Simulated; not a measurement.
# Single-point calculation, with input and output: YbHf₇O₁₆ (part 1 of 4)

System: YbHf₇O₁₆ (defect cell, 24 atoms in the cell).
Method: DFT PBE+U, scalar-relativistic, plane waves, PAW, Ueff = 6 eV on Yb f, spin-polarised.

The structure derives from a Materials Project entry. It belongs to a series of runs on one base structure; here: search for the state of the open shells. Figures and captions count atoms from 1; the log counts them from 0 in places.

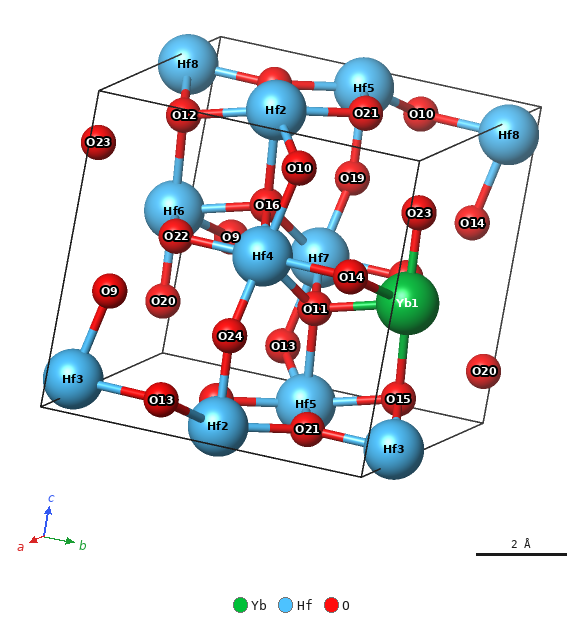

**Figure 1.** The structure as given in the input (ball-and-stick view of the cell of the calculation, seen slightly off an axis; atoms are numbered from 1 in the order of the input). An atom can appear more than once, as a periodic image.

The input
```yaml
crystal:
  lattice:
    - [4.2677985334, 0.0, 5.2715318497]
    - [-5.1609175396, 5.2121208449, 0.0053571393]
    - [-5.1609175396, -5.2121208449, 0.0053571393]
  atoms:
    - { symbol: Yb, position: [0.7083732276, 0.9448498408, 0.4877885583], spin: 1.0 }
    - { symbol: Hf, position: [0.7083732276, 0.4448498408, 0.9877885583] }
    - { symbol: Hf, position: [0.7916267724, 0.0122114417, 0.0551501592] }
    - { symbol: Hf, position: [0.7916267724, 0.5122114417, 0.5551501592] }
    - { symbol: Hf, position: [0.2916267724, 0.5551501592, 0.0122114417] }
    - { symbol: Hf, position: [0.2916267724, 0.0551501592, 0.5122114417] }
    - { symbol: Hf, position: [0.2083732276, 0.4877885583, 0.4448498408] }
    - { symbol: Hf, position: [0.2083732276, 0.9877885583, 0.9448498408] }
    - { symbol: O, position: [0.9766481039, 0.1351254423, 0.3923389989] }
    - { symbol: O, position: [0.9766481039, 0.6351254423, 0.8923389989] }
    - { symbol: O, position: [0.5233518961, 0.6076610011, 0.3648745577] }
    - { symbol: O, position: [0.5233518961, 0.1076610011, 0.8648745577] }
    - { symbol: O, position: [0.0233518961, 0.3648745577, 0.1076610011] }
    - { symbol: O, position: [0.0233518961, 0.8648745577, 0.6076610011] }
    - { symbol: O, position: [0.4766481039, 0.8923389989, 0.1351254423] }
    - { symbol: O, position: [0.4766481039, 0.3923389989, 0.6351254423] }
    - { symbol: O, position: [0.3484185087, 0.804973257, 0.4763254661] }
    - { symbol: O, position: [0.3484185087, 0.304973257, 0.9763254661] }
    - { symbol: O, position: [0.1515814913, 0.5236745339, 0.695026743] }
    - { symbol: O, position: [0.1515814913, 0.0236745339, 0.195026743] }
    - { symbol: O, position: [0.6515814913, 0.695026743, 0.0236745339] }
    - { symbol: O, position: [0.6515814913, 0.195026743, 0.5236745339] }
    - { symbol: O, position: [0.8484185087, 0.9763254661, 0.804973257] }
    - { symbol: O, position: [0.8484185087, 0.4763254661, 0.304973257] }
  host:
    lattice:
      - [5.1609175396, 0.0, -0.0053571393]
      - [0.0, 5.2121208449, 0.0]
      - [-0.8931190063, 0.0, 5.2768889889]
    atoms:
      - { symbol: Hf, position: [0.2757348285, 0.4570612825, 0.7083732276] }
      - { symbol: Hf, position: [0.7242651715, 0.9570612825, 0.7916267724] }
      - { symbol: Hf, position: [0.7242651715, 0.5429387175, 0.2916267724] }
      - { symbol: Hf, position: [0.2757348285, 0.0429387175, 0.2083732276] }
      - { symbol: O, position: [0.4491836627, 0.7427864434, 0.9766481039] }
      - { symbol: O, position: [0.5508163373, 0.2427864434, 0.5233518961] }
      - { symbol: O, position: [0.5508163373, 0.2572135566, 0.0233518961] }
      - { symbol: O, position: [0.4491836627, 0.7572135566, 0.4766481039] }
      - { symbol: O, position: [0.0671197856, 0.3286477909, 0.3484185087] }
      - { symbol: O, position: [0.9328802144, 0.8286477909, 0.1515814913] }
      - { symbol: O, position: [0.9328802144, 0.6713522091, 0.6515814913] }
      - { symbol: O, position: [0.0671197856, 0.1713522091, 0.8484185087] }
basis:
  ecutwfc: 420
  xc_grid: 2
kpoints:
  mp_grid: { grid: [1, 1, 1], shift: [0.0, 0.0, 0.0] }
hamiltonian:
  xc: pbe
  hubbard: { sites: [{ species: Yb, l: f, u_eff: 6.0 }] }
scf:
  occupations: { method: gaussian, width: 0.02 }
output:
  forces: true
  stress: false
  eigenvalues: true
  populations: true
  hubbard: { sites: [{ species: Yb, l: f }] }
magnetization:
  spin_polarized: true
```

Run as:
```bash
dft run input.yaml --threads 8 --pin off --max-ram 16384MiB --backend cpu --events-out ev --progress --plain --runs-dir out
```

What the program printed
```
Warning: where an SCF of this run starts from atoms to list the orders of its open shells, Yb (site 0, from 0) starts with 0.44 μB on its 4f shell and 0.44 μB on its 5d shell, in the place of the 1.00 μB that the deck gives it: its open shells can hold no more by Hund's first rule. To start from spheres of the given moment, type scf.initial_density.shell_occupations: []
Yb: projections on atomic orbitals take those of the free atom [Kr 4d10] 4f14 5s2 5p6 5d0 6s2, of charge +0.00 (hamiltonian.pseudopotentials.projection_atoms); the dataset's partial waves leave at most 1.5e-4 of an orbital's norm unspanned inside its sphere
Hf: projections on atomic orbitals take those of the free atom [Kr 4d10] 4f14 5s2 5p6 5d2 6s2, of charge +0.00 (hamiltonian.pseudopotentials.projection_atoms); the dataset's partial waves leave at most 4.9e-5 of an orbital's norm unspanned inside its sphere
O: projections on atomic orbitals take those of the free atom [He] 2s2 2p4, of charge +0.00 (hamiltonian.pseudopotentials.projection_atoms); the dataset's partial waves leave at most 1.9e-8 of an orbital's norm unspanned inside its sphere
Engine: dft, aarch64-unknown-linux-gnu
Pseudopotentials: kind: paw
Pseudopotential: Yb, paw, valence charge 24, recommended cutoff 420 eV (normal), Yb.paw
Pseudopotential: Hf, paw, valence charge 26, recommended cutoff 420 eV (normal), Hf.paw
Pseudopotential: O, paw, valence charge 6, recommended cutoff 420 eV (normal), O.paw
Functional definition: PBE
  parameter kappa = 0.804
  parameter beta = 0.06672455060314922
  exchange = pbe_x(kappa = kappa, mu = beta*pi^2/3)
  correlation = pbe_c(beta = beta)
Crystal: 24 atoms, lattice volume = 283.840 Å³
Basis set: ecut = 420 eV, 5549 PW (Γ), exchange–correlation on 96×100×100 points (8 copies of the dense FFT grid, shifted against one another)
Bands: 182, of which v1, the nominal top of the filled ones, is band 151 counted from 1 (150 counted from 0)
Symmetry: 1 space group operations
Space group: P1 (ITA 1), of the structure as read, at distance tolerance 6.6e-5 Å
Magnetic group: BNS 1.1 (UNI 1), of the structure as read, at distance tolerance 6.6e-5 Å
k-points: 1
Non-local potential: Yb, projectors of the file, l = 0: 3, l = 1: 2, l = 2: 2, l = 3: 3
Non-local potential: Hf, projectors of the file, l = 0: 3, l = 1: 2, l = 2: 2, l = 3: 3
Non-local potential: O, projectors of the file, l = 0: 2, l = 1: 2, l = 2: 1
PAW form: soft (Blöchl's): semilocal exchange-correlation on the pseudo side does not see the compensation charge
PAW one-centre angular grid: Yb, 590 points (default); XC on 64 Gauss nodes
PAW one-centre angular grid: Hf, 590 points (default); XC on 64 Gauss nodes
PAW one-centre angular grid: O, 110 points (default); XC on 64 Gauss nodes
Initial density: superposition of atomic densities (chi_scale 0.1, normalization cell, long waves kept (reshape's long-wave potential 0.37 eV rms))
Starting moments: Σ|m| = 1 μB on 1 of 24 sites
Initial wavefunctions: pseudopotential atomic-orbital guess
Functional: x = pbe(κ = 0.804, μ = 0.2195149727645171), c = pbe(β = 0.06672455060314922)
```

Run time: the PBE+U single point behind this (24 atoms in its input) took 41 s on 8 threads of Arm Neoverse V1, with a peak memory of 0.83 GiB. The machine was shared, so the time is rough. The program was a development build.
